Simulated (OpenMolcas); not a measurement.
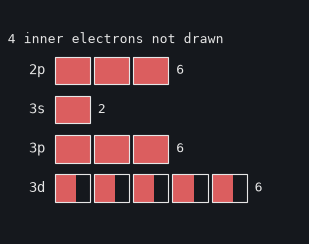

*The outer shells of the leading configuration of the lowest level: a box for each of the 2l + 1 orbitals, shaded by the share of the shell that is filled, with the electron count at the right.*

Ni⁴⁺: multiconfigurational calculation

- system: Ni⁴⁺, among 6 point charges of −2.2 e at 1.97 Å, octahedron (Oh), whose field is part of the energies.
- method: state-averaged SS-CASPT2, IPEA shift 0.25, imaginary shift 0.1 hartree, closed shells 3s 3p correlated, active space 6 electrons in the shell 3d, basis ANO-RCC-VDZP, DKH2 scalar Hamiltonian, spin-orbit coupling by RASSI with atomic mean-field integrals (OpenMolcas)

**The input**
```
&GATEWAY
Coord
1

Ni 0.0 0.0 0.0
Basis=ANO-RCC-VDZP
Group=XYZ
NoMove
AngMom=0.0 0.0 0.0
AMFI
XField
3 Angstrom 0
1.970000 0.000000 0.000000 -2.200000
0.000000 1.970000 0.000000 -2.200000
0.000000 0.000000 1.970000 -2.200000
&SEWARD
&RASSCF
FileOrb=start.orb
Symmetry=1
Spin=5
nActEl=6 0 0
Inactive=3 6
Ras2=5 0
CIRoot=5 5 1
SDav=5
CIMx=300
Iter=120 100
PrWF=0.3
OrbListing=Nothing
MaxOrb=0
>>> COPY $Project.JobIph JOB001
&RASSCF
FileOrb=start.orb
Symmetry=1
Spin=3
nActEl=6 0 0
Inactive=3 6
Ras2=5 0
CIRoot=45 45 1
SDav=45
CIMx=300
Iter=120 100
PrWF=0.3
OrbListing=Nothing
MaxOrb=0
>>> COPY $Project.JobIph JOB002
&RASSCF
FileOrb=start.orb
Symmetry=1
Spin=1
nActEl=6 0 0
Inactive=3 6
Ras2=5 0
CIRoot=50 50 1
SDav=50
CIMx=300
Iter=120 100
PrWF=0.3
OrbListing=Nothing
MaxOrb=0
>>> COPY $Project.JobIph JOB003
&RASSI
NrOfJobIphs=3 5 45 50
1 2 3 4 5
1 2 3 4 5 6 7 8 9 10 11 12 13 14 15 16 17 18 19 20 21 22 23 24 25 26 27
28 29 30 31 32 33 34 35 36 37 38 39 40 41 42 43 44 45
1 2 3 4 5 6 7 8 9 10 11 12 13 14 15 16 17 18 19 20 21 22 23 24 25 26 27
28 29 30 31 32 33 34 35 36 37 38 39 40 41 42 43 44 45 46 47 48 49 50
IphNames
JOB001
JOB002
JOB003
EJob
SpinOrbit
DIPRint=1.0
SOCoupling=1000.0
Subsets=2
Property=9
'ANGMOM' 1 'ANGMOM' 2 'ANGMOM' 3 'MLTPL  1' 1 'MLTPL  1' 2 'MLTPL  1' 3
'AMFI' 1 'AMFI' 2 'AMFI' 3
SOProperty=3
'ANGMOM' 1 'ANGMOM' 2 'ANGMOM' 3
>>> COPY JOB001 $Project.JobIph
&CASPT2
Multistate=5 1 2 3 4 5
NoMult
Frozen=2 3
IPEA=0.25
Imaginary=0.1
MaxIter=60
WThr=0.0 0.3 0.05
PrWF=0.5
NoMix
>>> COPY JOB002 $Project.JobIph
&CASPT2
Multistate=45 1 2 3 4 5 6 7 8 9 10 11 12 13 14 15 16 17 18 19 20 21 22
23 24 25 26 27 28 29 30 31 32 33 34 35 36 37 38 39 40 41 42 43 44 45
NoMult
Frozen=2 3
IPEA=0.25
Imaginary=0.1
MaxIter=60
WThr=0.0 0.3 0.05
PrWF=0.5
NoMix
>>> COPY JOB003 $Project.JobIph
&CASPT2
Multistate=50 1 2 3 4 5 6 7 8 9 10 11 12 13 14 15 16 17 18 19 20 21 22
23 24 25 26 27 28 29 30 31 32 33 34 35 36 37 38 39 40 41 42 43 44 45 46
47 48 49 50
NoMult
Frozen=2 3
IPEA=0.25
Imaginary=0.1
MaxIter=60
WThr=0.0 0.3 0.05
PrWF=0.5
NoMix
```

The file start.orb holds starting orbitals from an earlier step. A driver script formed the levels outside the program, from RASSI's spin-orbit matrix and the CASPT2 energies (for multi-state variants, the effective Hamiltonian), averaged over the components of each term or state. The log and the time are those of the CASPT2 step.

Launched with:
```bash
OMP_NUM_THREADS=1 MOLCAS_MEM=1689 MOLCAS_PROJECT=a pymolcas a.inp > a.log  # once for each step of the input, in one work folder
```

**Log (extracts)**
```
--- CASPT2 ---
Orbital specifications:
      -----------------------

      Symmetry species                           1   2
                                                ag  au
      Frozen orbitals                            2   3
      Inactive orbitals                          1   3
      Active orbitals                            5   0
      Secondary orbitals                         7  13
      Deleted orbitals                           0   0
      Number of basis functions                 15  19
Type of calculation                        SS-CASPT2
      Fock operator                              state-specific
      IPEA shift                                 0.25
      Real shift                                 0.00
      Imaginary shift                            0.10
      The input orbitals will be transformed to quasi-canonical
Reference energy:       -1529.1910368997
      E2 (Non-variational):      -0.2957085203
      Shift correction:          -0.0000524979
      E2 (Variational):          -0.2957610182
      Total energy:           -1529.4867979179
      Residual norm:              0.0000005539
      Reference weight:           0.96482
      Contributions to the CASPT2 correlation energy
      Active & Virtual Only:         -0.0850125427
      One Inactive Excited:          -0.1472603348
      Two Inactive Excited:          -0.0634356428
Reference energy:       -1529.1910368997
      E2 (Non-variational):      -0.2957065580
      Shift correction:          -0.0000524769
      E2 (Variational):          -0.2957590349
      Total energy:           -1529.4867959346
      Residual norm:              0.0000005461
      Reference weight:           0.96483
      Contributions to the CASPT2 correlation energy
      Active & Virtual Only:         -0.0850111055
      One Inactive Excited:          -0.1472598054
      Two Inactive Excited:          -0.0634356471
::    CASPT2 Root  1     Total energy:  -1529.48679792
::    CASPT2 Root  2     Total energy:  -1529.48679593
::    CASPT2 Root  3     Total energy:  -1529.48679651
::    CASPT2 Root  4     Total energy:  -1529.47243224
::    CASPT2 Root  5     Total energy:  -1529.47243533
--- CASPT2 ---
Orbital specifications:
      -----------------------

      Symmetry species                           1   2
                                                ag  au
      Frozen orbitals                            2   3
      Inactive orbitals                          1   3
      Active orbitals                            5   0
      Secondary orbitals                         7  13
      Deleted orbitals                           0   0
      Number of basis functions                 15  19
Type of calculation                        SS-CASPT2
      Fock operator                              state-specific
      IPEA shift                                 0.25
      Real shift                                 0.00
      Imaginary shift                            0.10
      The input orbitals will be transformed to quasi-canonical
Reference energy:       -1529.0620317804
      E2 (Non-variational):      -0.2999711124
      Shift correction:          -0.0000519941
      E2 (Variational):          -0.3000231065
      Total energy:           -1529.3620548869
      Residual norm:              0.0000001181
      Reference weight:           0.96447
      Contributions to the CASPT2 correlation energy
      Active & Virtual Only:         -0.0846374843
      One Inactive Excited:          -0.1561592524
      Two Inactive Excited:          -0.0591743757
Reference energy:       -1529.0620317804
      E2 (Non-variational):      -0.2998600313
      Shift correction:          -0.0000519523
      E2 (Variational):          -0.2999119836
      Total energy:           -1529.3619437640
      Residual norm:              0.0000001247
      Reference weight:           0.96450
      Contributions to the CASPT2 correlation energy
      Active & Virtual Only:         -0.0846055348
      One Inactive Excited:          -0.1560848077
      Two Inactive Excited:          -0.0591696888
::    CASPT2 Root  1     Total energy:  -1529.36205489
::    CASPT2 Root  2     Total energy:  -1529.36194376
::    CASPT2 Root  3     Total energy:  -1529.36169465
::    CASPT2 Root  4     Total energy:  -1529.35694230
::    CASPT2 Root  5     Total energy:  -1529.35762597
::    CASPT2 Root  6     Total energy:  -1529.35697285
::    CASPT2 Root  7     Total energy:  -1529.35384704
::    CASPT2 Root  8     Total energy:  -1529.35394899
::    CASPT2 Root  9     Total energy:  -1529.35391119
::    CASPT2 Root 10     Total energy:  -1529.34866185
::    CASPT2 Root 11     Total energy:  -1529.34889406
::    CASPT2 Root 12     Total energy:  -1529.35581465
::    CASPT2 Root 13     Total energy:  -1529.35576063
::    CASPT2 Root 14     Total energy:  -1529.35577967
::    CASPT2 Root 15     Total energy:  -1529.34368034
::    CASPT2 Root 16     Total energy:  -1529.34370052
::    CASPT2 Root 17     Total energy:  -1529.34369032
::    CASPT2 Root 18     Total energy:  -1529.33920715
::    CASPT2 Root 19     Total energy:  -1529.33960761
::    CASPT2 Root 20     Total energy:  -1529.33896895
::    CASPT2 Root 21     Total energy:  -1529.34079104
::    CASPT2 Root 22     Total energy:  -1529.33057410
::    CASPT2 Root 23     Total energy:  -1529.33055937
::    CASPT2 Root 24     Total energy:  -1529.33059932
::    CASPT2 Root 25     Total energy:  -1529.32226130
::    CASPT2 Root 26     Total energy:  -1529.32200912
::    CASPT2 Root 27     Total energy:  -1529.31571002
::    CASPT2 Root 28     Total energy:  -1529.31567155
::    CASPT2 Root 29     Total energy:  -1529.31580395
::    CASPT2 Root 30     Total energy:  -1529.31622971
--- CASPT2 ---
Orbital specifications:
      -----------------------

      Symmetry species                           1   2
                                                ag  au
      Frozen orbitals                            2   3
      Inactive orbitals                          1   3
      Active orbitals                            5   0
      Secondary orbitals                         7  13
      Deleted orbitals                           0   0
      Number of basis functions                 15  19
Type of calculation                        SS-CASPT2
      Fock operator                              state-specific
      IPEA shift                                 0.25
      Real shift                                 0.00
      Imaginary shift                            0.10
      The input orbitals will be transformed to quasi-canonical
Reference energy:       -1529.0042288828
      E2 (Non-variational):      -0.2951748547
      Shift correction:          -0.0000473249
      E2 (Variational):          -0.2952221796
      Total energy:           -1529.2994510624
      Residual norm:              0.0000000458
      Reference weight:           0.96617
      Contributions to the CASPT2 correlation energy
      Active & Virtual Only:         -0.0832094812
      One Inactive Excited:          -0.1525738988
      Two Inactive Excited:          -0.0593914746
Reference energy:       -1528.9983838603
      E2 (Non-variational):      -0.2990673763
      Shift correction:          -0.0000506719
      E2 (Variational):          -0.2991180482
      Total energy:           -1529.2975019085
      Residual norm:              0.0000000922
      Reference weight:           0.96493
      Contributions to the CASPT2 correlation energy
      Active & Virtual Only:         -0.0837629683
      One Inactive Excited:          -0.1580748168
      Two Inactive Excited:          -0.0572295913
::    CASPT2 Root  1     Total energy:  -1529.29945106
::    CASPT2 Root  2     Total energy:  -1529.29750191
::    CASPT2 Root  3     Total energy:  -1529.29573433
::    CASPT2 Root  4     Total energy:  -1529.29759410
::    CASPT2 Root  5     Total energy:  -1529.29220837
::    CASPT2 Root  6     Total energy:  -1529.29221022
::    CASPT2 Root  7     Total energy:  -1529.29221222
::    CASPT2 Root  8     Total energy:  -1529.28610029
::    CASPT2 Root  9     Total energy:  -1529.28609847
::    CASPT2 Root 10     Total energy:  -1529.28336433
::    CASPT2 Root 11     Total energy:  -1529.28125397
::    CASPT2 Root 12     Total energy:  -1529.28115918
::    CASPT2 Root 13     Total energy:  -1529.28126332
::    CASPT2 Root 14     Total energy:  -1529.28806372
::    CASPT2 Root 15     Total energy:  -1529.28427378
::    CASPT2 Root 16     Total energy:  -1529.28404919
::    CASPT2 Root 17     Total energy:  -1529.28395938
::    CASPT2 Root 18     Total energy:  -1529.27830289
::    CASPT2 Root 19     Total energy:  -1529.27797257
::    CASPT2 Root 20     Total energy:  -1529.27146106
::    CASPT2 Root 21     Total energy:  -1529.27145340
::    CASPT2 Root 22     Total energy:  -1529.27150942
::    CASPT2 Root 23     Total energy:  -1529.25676099
::    CASPT2 Root 24     Total energy:  -1529.25925097
::    CASPT2 Root 25     Total energy:  -1529.25922307
::    CASPT2 Root 26     Total energy:  -1529.25919414
::    CASPT2 Root 27     Total energy:  -1529.24535558
::    CASPT2 Root 28     Total energy:  -1529.24530070
::    CASPT2 Root 29     Total energy:  -1529.20987164
::    CASPT2 Root 30     Total energy:  -1529.20651235
```

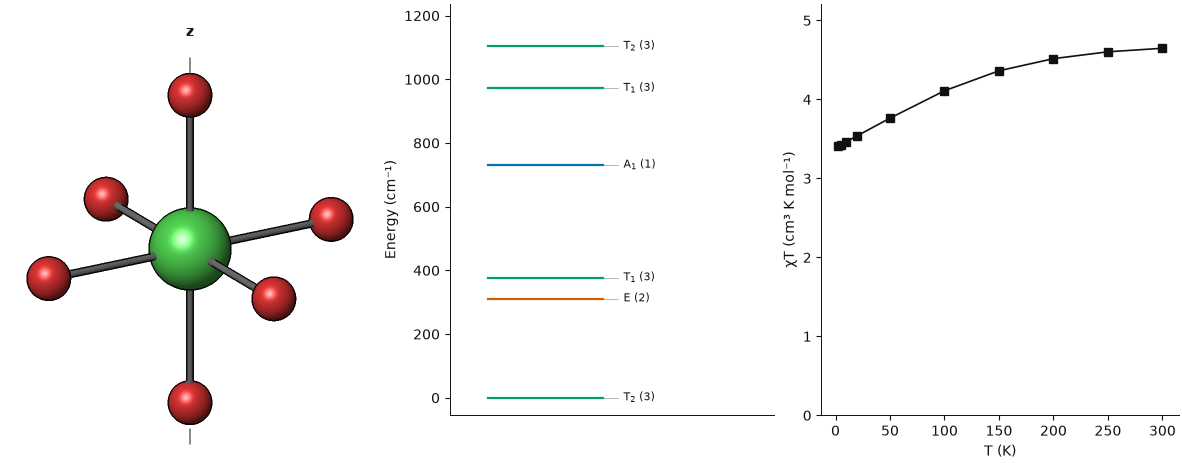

*Ni⁴⁺ (3d⁶) among 6 point charges of −2.2 e at 1.97 Å, arranged as: octahedron (Oh), with its levels and susceptibility. Labels give the representation in O, Td, D4 or D3 as the site allows (double group for half-integer spin) where it could be assigned and, in brackets, the degeneracy; spin-free states, where drawn, share the zero of the spin-orbit levels. Powder susceptibility by Van Vleck's formula.*

The ground level is T₂, 3-fold degenerate, 100 % from states of spin multiplicity 5. The next level lies at 311 cm⁻¹ (E). χT is 3.41 cm³ K mol⁻¹ at 2 K and 4.65 at 300 K, an effective moment of 6.10 μB.

**Results in brief**

- outcome: converged; degenerate states are split by up to 408 cm⁻¹
- energy of the lowest spin-free term: −1529.48680 hartree
- energy of the lowest spin-orbit level: −1529.49035 hartree
- CASPT2 correlation energy: −0.2958 hartree
- largest spread among components of a term: 408.2 cm⁻¹
- lowest reference weight: 0.955
- hardware: 1 thread of Intel Xeon (Emerald Rapids), 360 GiB of memory available, shared host
- wall time: 5.5 s

**Notes**

The components of ¹T1, which symmetry makes degenerate, are split by 408 cm⁻¹ in CASPT2, and those of 12 more by over 50 cm⁻¹. This is an artefact; the levels of such states rest on averages and are uncertain by about as much. Limits: point charges lack covalency, field too small at true ligand charges; small active space favours high spin, ground spin may be wrong.
